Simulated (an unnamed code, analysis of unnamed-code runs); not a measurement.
**Where C_Si puts its levels in the gap of SiC (F-43m)**

Wanted: the transition levels of a antisite in SiC (F-43m), from a cell of 54 host atoms with 1 Si taken out and 1 C put in.

Program: the unnamed code. Level of theory: place-levels on PBE runs: charge-transition levels and formation energies with image-charge correction and potential alignment at the atomic sites; PAW set soft_1. Results are calculated unless marked as measured.

**Measured values to reproduce.**

“Insight into the structural, elastic and electronic properties of a new orthorhombic 6O-SiC polytype” (2020, pmc:7200658) quotes from earlier work for SiC, cubic 3C zincblende (literature value): band gap (indirect gap) 2.4 eV [literature value; measurement temperature and method not stated].

**1. Set-up**

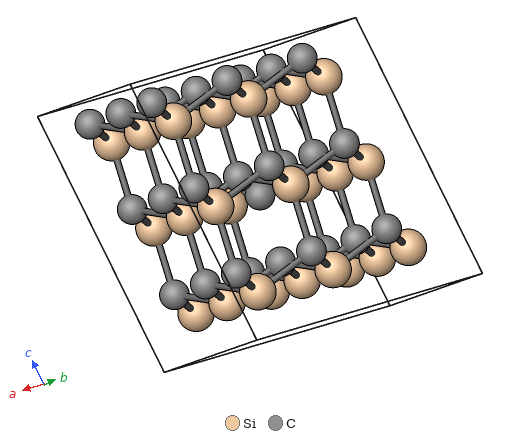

The cell as given, slightly off an axis (silicon light orange, carbon grey).

The cell holds 54 atoms: 26 Si and 28 C. Cell: a = 9.290 Å, b = 9.290 Å, c = 9.290 Å, α = 60.0°, β = 60.0°, γ = 60.0°. It derives from SiC (space group F-43m). Nearest the centre at fractional (0.333, 0.667, 0.667): C35 at 0.00 Å, C18 at 1.90 Å, C36 at 1.90 Å, C30 at 1.90 Å, C34 at 1.90 Å, Si25 at 3.10 Å, Si17 at 3.10 Å, Si13 at 3.10 Å.

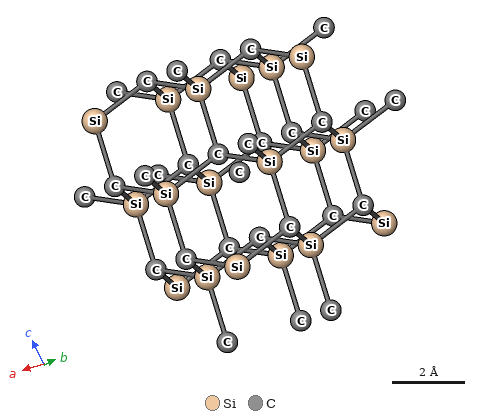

The atoms within 5 Å of the centre.

Screening for the image-charge correction: ε∞ = 7.06, ε0 = 10.43, computed on the host (DFPT, PBEsol, on the r2SCAN cell), and a cell off the functional's own equilibrium shifts the ionic part.

The cell's shortest repeat is 9.3 Å.

**2. The runs of each charge state**

A transition level is the Fermi level at which two charge states cost the same, so each charge needs its own total energy, at its own relaxed structure.

Random displacements of about 0.05 Å break the site symmetry at the start, so that the relaxation can reach a distorted minimum if there is one. Forces are taken at the zone centre alone. The cell holds 1 electron more than the neutral one, with a uniform background that keeps it neutral on the whole. The electron count is odd, so at least one spin is unpaired; this run locks the moment at 1 μB.

The sampling was tested on the host first: at the k-points planned (1x1x1 Gamma-centred) its energy lies 0.250 eV an atom from the dense-mesh value, so the final energies take a denser sampling.

One state's input; the others differ in charge, spin, start and seed, and in occupations where the table says so.

The input, qm1_M1.relax_smeared/input.yaml:

```yaml
crystal:
  lattice:
    - [0.0, 6.56908479, 6.56908479]
    - [6.56908479, 0.0, 6.56908479]
    - [6.56908479, 6.56908479, 0.0]
  atoms:
    - { symbol: Si, position: [0.0, 0.0, 0.0] }
    - { symbol: C, position: [0.08333333, 0.08333333, 0.08333333] }
[... 1 atom line left out ...]
    - { symbol: C, position: [0.08333333, 0.08333333, 0.41666667] }
    - { symbol: Si, position: [0.0, 0.0, 0.66666667] }
    - { symbol: C, position: [0.08333333, 0.08333333, 0.75] }
[... 6 atom lines left out ...]
    - { symbol: Si, position: [0.0, 0.66666667, 0.0] }
    - { symbol: C, position: [0.08333333, 0.75, 0.08333333] }
[... 2 atom lines left out ...]
    - { symbol: Si, position: [0.0, 0.66666667, 0.66666667] }
    - { symbol: C, position: [0.08333333, 0.75, 0.75] }
[... 2 atom lines left out ...]
    - { symbol: Si, position: [0.33333333, 0.0, 0.33333333] }
[... 1 atom line left out ...]
    - { symbol: Si, position: [0.33333333, 0.0, 0.66666667] }
[... 1 atom line left out ...]
    - { symbol: Si, position: [0.33333333, 0.33333333, 0.0] }
[... 3 atom lines left out ...]
    - { symbol: Si, position: [0.33333333, 0.33333333, 0.66666667] }
    - { symbol: C, position: [0.41666667, 0.41666667, 0.75] }
    - { symbol: Si, position: [0.33333333, 0.66666667, 0.0] }
[... 1 atom line left out ...]
    - { symbol: Si, position: [0.33333333, 0.66666667, 0.33333333] }
    - { symbol: C, position: [0.41666667, 0.75, 0.41666667] }
    - { symbol: C, position: [0.33333333, 0.66666667, 0.66666667] }
    - { symbol: C, position: [0.41666667, 0.75, 0.75] }
[... 10 atom lines left out ...]
    - { symbol: Si, position: [0.66666667, 0.33333333, 0.66666667] }
[... 3 atom lines left out ...]
    - { symbol: Si, position: [0.66666667, 0.66666667, 0.33333333] }
[... 1 atom line left out ...]
    - { symbol: Si, position: [0.66666667, 0.66666667, 0.66666667] }
    - { symbol: C, position: [0.75, 0.75, 0.75] }
  host:
    repeats: [3, 3, 3]
    atoms:
      - { symbol: Si, position: [0.0, 0.0, 0.0] }
      - { symbol: C, position: [0.25, 0.25, 0.25] }
total_charge: -1
basis:
  ecutwfc: 420
  xc_grid: 2
hamiltonian:
  xc: pbe
  pseudopotentials: { kind: paw, paw: { folder: soft_1 } }
kpoints:
  mp_grid: { grid: [1, 1, 1] }
magnetization:
  spin_polarized: true
  initial_magnetization: 1
  spin_locking: { lock_magnetization: hard }
scf:
  occupations: { method: fermi_dirac, width: 0.01 }
  max_iter: 80
output:
  forces: true
  charged_corrections:
    epsilon: 7.06
    static_epsilon: 10.43
    defect_position: [0.333333, 0.666667, 0.666667]
relax:
  f_tol: 0.01
  max_steps: 80
  random_displacement: { amplitude: 0.05, seed: 1924 }
checkpoint:
  write: "../qm1_M1.relax_smeared.run"
  compress: false
  write_wavefunctions: true
  write_every: 100000
```

Run with:

```console
$ dft run input.yaml --threads 4 --pin off --max-ram 7536MiB --backend cpu --events-out ev --progress --plain --runs-dir out
```

The relaxed structure is kept and the sampling changed to a 2×2×2 shifted mesh.

The run of this state that the levels use, under PBE:

The input, qm1_M1.point/input.yaml:

```yaml
crystal:
  checkpoint: "../qm1_M1.relax_smeared.run"
  host: checkpoint
total_charge: -1
basis:
  ecutwfc: 420
  xc_grid: 2
hamiltonian:
  xc: pbe
  pseudopotentials: { kind: paw, paw: { folder: soft_1 } }
kpoints:
  mp_grid: { grid: [2, 2, 2], shift: [0.5, 0.5, 0.5] }
magnetization:
  spin_polarized: true
  initial_magnetization: 1
  spin_locking: { lock_magnetization: hard }
scf:
  occupations: { method: fermi_dirac, width: 0.01 }
  max_iter: 80
output:
  forces: true
  eigenvalues: true
  charged_corrections:
    epsilon: 7.06
    static_epsilon: 10.43
    defect_position: [0.333333, 0.666667, 0.666667]
  eigenstates: { localisation: true }
  populations: true
  efg: {}
  band_densities: [{ bands: [v1, v1] }, { bands: [c1, c1] }]
  write_density: true
  write_potential: true
  volumetric_format: npy
  elf: true
checkpoint:
  read: "../qm1_M1.relax_smeared.run"
  write: "../qm1_M1.point.run"
  compress: false
  write_wavefunctions: false
  write_every: 100000
```

Relaxations under PBE at the zone centre alone; times on 4 threads of Arm Neoverse V2, shared host:

| charge | moment (μB) | occupations | outcome | steps | largest displacement against the far atoms (Å) | time |
| --- | --- | --- | --- | --- | --- | --- |
| −1 | 1 | fermi-dirac | converged | 5 | 0.19 | 21 s |
| 0 | 0 | fermi-dirac | converged | 5 | 0.19 | 8.7 s |

Single points under PBE at a 2×2×2 shifted mesh; times on 4 threads of Arm Neoverse V2, shared host:

| charge | moment (μB) | occupations | outcome | time |
| --- | --- | --- | --- | --- |
| −1 | 1 | fermi-dirac | converged | 64 s |
| 0 | 0 | fermi-dirac | converged | 24 s |

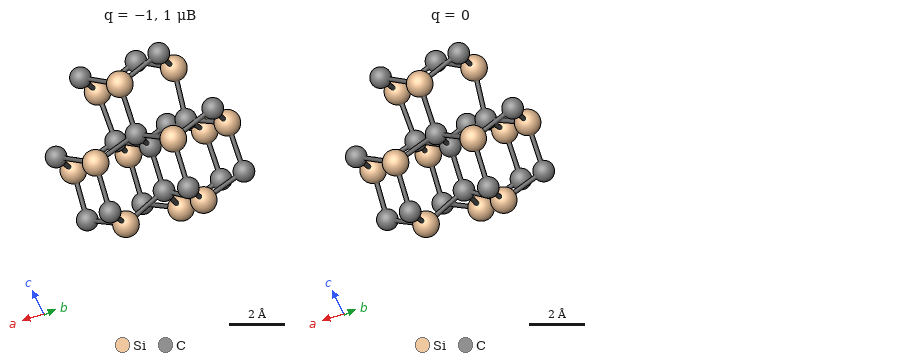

The structures near the centre after relaxation with PBE, by charge.

Distances (Å) from C35 to the nearest atoms after relaxation with PBE:

| charge | moment (μB) | 1. | 2. | 3. | 4. | 5. | 6. |
| --- | --- | --- | --- | --- | --- | --- | --- |
| −1 | 1 | C 1.70 | C 1.70 | C 1.70 | C 1.70 | Si 3.05 | Si 3.05 |
| 0 | 0 | C 1.70 | C 1.70 | C 1.70 | C 1.70 | Si 3.06 | Si 3.06 |

**3. Placing the levels, PBE**

A charged cell interacts with its images and the background, and its potential has another zero than the host's. place-levels removes the first by a point-charge model, screened by the static dielectric constant since the ions have relaxed around the charge, and the second by comparing potentials at atoms far from the defect.

The host is a run of the defect-free crystal in the same cutoffs, grids and k-points, so that basis and sampling errors cancel in part in the differences. Its band edges come from a run of the primitive cell that searches the zone for them. Chemical potentials are energies per atom of Si (diamond) and C (diamond), run with the same functional and cutoff. Carbon is taken as diamond, which semilocal functionals can put about 0.1 eV an atom over graphite.

The input, levels.point.yaml:

```yaml
host:
  run: host.point.run
  levels_from: { run: edges.point.run }
states: [qm1_M1.point.run, q0.point.run]
geometry_from:
  qm1_M1.point.run: qm1_M1.relax_smeared.run
  q0.point.run: q0.relax_smeared.run
chemical_potentials:
  Si:
    energy: -635.811046
    dataset: <sha256 of the dataset>
  C:
    energy: -250.80737
    dataset: "<sha256 of the dataset>"
epsilon: 7.06
static_epsilon: 10.43
vertical:
  - { from: qm1_M1.point.run, to: qm1_M1.point_neutral.run }
```

Run with:

```console
$ dft place-levels levels.point.yaml -- --threads 4 --pin off --max-ram 7536MiB
```

Numbers of over 12 decimals in the logs are rounded to 6 here.

What it wrote:

```text
[... repeated set-up lines and file paths are left out, and long positions are rounded to six places ...]
(0/-1) 1.467 eV above the valence edge (+2.189 eV without the band-filling correction), in the conduction band
formation energy of charge 0: +3.656 eV with the Fermi level at the valence edge
formation energy of charge -1: +5.124 eV with the Fermi level at the valence edge
vertical -1 to 0: no energy, since no alignment is typed
  the change from vertical[0].from (qm1_M1.point.run) to vertical[0].to (qm1_M1.point_neutral.run): by its potential at epsilon 7.06 it stands at 0.143 0.483 0.491, with an rms radius of about 6.2 Å (3.6 3.6 3.6 Å across the planes of the cell's vectors); [...]
  edges by pbe of host.levels_from (edges.point.run), its mesh sampled to repeats of 34.06 Å (the valence edge +0.095 eV and the conduction edge -0.467 eV from those of the host's own run), gap 1.373 eV; the host is sampled to repeats of 18.58 Å
  the defect's cells are sampled to repeats of 18.58 Å, like sampling
  charge 0: +0.000 eV for its dipole among its images, +0.000 omitted
  charge -1: -23553.2540 eV with its correction of +0.319 eV, at epsilon 10.43, aligned at sites: -0.0785 eV, mean over 19 atomic sites at or beyond 4.65 Å from the defect at [0.3333, 0.6667, 0.6667], with +0.000000 for the charge's moments and without [...]
  of states[1] (q0.point.run): its alignment with the host at atomic sites is doubtful: the mean over the far sites moves by -0.1471 eV from their farther parts to their nearer, more than 0.05 eV. [...]
  of states[0] (qm1_M1.point.run): it parts from the run at its places by a charge that spreads by about 3.6 Å along one vector (1.3 Å or more is wide), by its potential at epsilon 7.06, taken for that of held ions (one typed too small widens it), where the [...]
  of vertical[0].from (qm1_M1.point.run): its moments are held at its close (magnetization.spin_locking), by a field of 0.186 eV a Bohr magneton, and its energy and levels are of the state that this holds: a run that lets them go can end lower; [...]
```

Elapsed: 0.18 s, on 4 threads of Arm Neoverse V2, shared host.

Levels between the charges placed, in eV above the valence top:

|  | gap (eV) | (0/−1) |
| --- | --- | --- |
| PBE | 1.37 | 1.47 |

Corrections by state:

| charge | moment (μB) | image terms and alignment (eV) | band filling (eV) | ε used | over the lowest of its charge, as the program ranks them, band filling apart (eV) |
| --- | --- | --- | --- | --- | --- |
| 0 | 0.0 | 0.000 | - | - | 0.000 |
| −1 | 1.0 | 0.319 | -0.721 | 10.43 | 0.000 |

The charged structures listed were also run neutral, and place-levels reads from each pair, by the potential or the spins, how wide the charge is by which they differ; that can be the carrier of either run.

| charge | rms radius (Å) | spread where it is widest against the cell (Å) | wide from (Å) | reading |
| --- | --- | --- | --- | --- |
| −1 | 6.2 | 3.60 | 1.31 | wide |

The neutral runs of these pairs need not share the spin of the lowest neutral state, and very wide values only mean spread over the cell.

From the program's caveats on the states, each cut to its opening words:

- charge 0: its alignment with the host at atomic sites is doubtful: the mean over the far sites moves by -0.1471 eV from their farther parts to their nearer, more than [...]
- charge −1 (1 μB): it parts from the run at its places by a charge that spreads by about 3.6 Å along one vector (1.3 Å or more is wide), by its potential at epsilon 7.06, taken [...]
- charge −1 (1 μB): a band-filling correction moves a carrier to the host's band edge, which changes its energy by -0.721 eV
- charge −1 (1 μB): its alignment with the host at atomic sites is doubtful: the mean over the far sites moves by -0.1681 eV from their farther parts to their nearer, more than [...]
- charge −1 (1 μB): the host's ions (past the first shell or, of a walk that freed a part, those that it held) aren't shown at rest: they stand up to 0.052 Å off their sites, 2.68 [...]
- charge −1 (1 μB): its moments are held at its close (magnetization.spin_locking), by a field of 0.186 eV a Bohr magneton, and its energy and levels are of the state that this [...]

The host's formation energy from the elements is -0.272 eV per atom; it sets how far the chemical potentials can move.

Formation energies (eV), C-rich (Δμ(C) = 0.00 eV, Δμ(Si) = -0.54 eV):

| charge | Fermi level at the valence top | at the conduction bottom |
| --- | --- | --- |
| 0 | 3.11 | 3.11 |
| −1 | 4.58 | 3.21 |

Formation energies (eV), Si-rich (Δμ(Si) = 0.00 eV, Δμ(C) = -0.54 eV):

| charge | Fermi level at the valence top | at the conduction bottom |
| --- | --- | --- |
| 0 | 4.20 | 4.20 |
| −1 | 5.67 | 4.29 |

**4. Results**

| Item | Value |
| --- | --- |
| gap of the host | 1.37 eV (PBE) |
| level (0/minus 1) | 1.47 eV above the valence top, past the conduction bottom (2.19 eV above the valence top without the band-filling term) |
| lowest of the charges placed, just above the valence top (0.02 eV) | 0 |
| lowest of the charges placed, just below the conduction bottom (0.02 eV) | 0 |
| lowest formation energy at mid-gap of the charges run, C-rich | 3.11 eV |
| lowest formation energy at mid-gap of the charges run, Si-rich | 4.20 eV |

What this shows: Of the charges placed (−1 and 0), 0 is the lowest from 0.02 eV above the valence top to 0.02 eV below the conduction bottom, a gap of 1.37 eV. Charges above 0 were not placed, so these runs say nothing of levels that involve them. States placed: 0 at 0 μB; −1 at 1 μB. Other spin states or structures, where not listed, weren't placed. The program finds carriers beyond a band edge of the host and adds a band-filling term at charge −1 (-0.72 eV); steps to such a charge show no bound level, and a defect level inside a band would be read the same way. The program doubts the alignment of potentials for at least one state, a sign that the cell is small. What this leaves open: PBE makes the gap too small and tends to spread out bound carriers; force components of up to 0.28 eV/Å remain in a run at the final settings.

Comparison with the measured values:

| quantity | measured | PBE |
| --- | --- | --- |
| band gap (least gap of the host) (eV) | 2.4 | 1.37 (-1.03 eV) |

Measured values from pmc:7200658 (2020).

Verdict: The band gap is off by -1.03 eV: a clear miss. Local and semilocal functionals usually give gaps below the measured ones. Zero-point and thermal motion shift the measured gap.

[Logs are printed without paths, hosts, clocks, repeated set-up lines and the standing remarks that a program may print on its own settings, such as how far it seeks lower states.]

[Hosts, paths, dates, database ids (printed as entryN), source tags and the programs' standing remarks are cut or masked in the printed files.]

[Where a table of states has a column of steps, it counts the stored structures, which are thinned; the runs took as many ionic steps or more.]

[A defect's name tells the site on which it was built; relaxed atoms can leave that site.]

[For some hosts the program warned that the k-mesh of the response run may be too coarse for force constants and the static dielectric constant; such warnings are not shown here.]
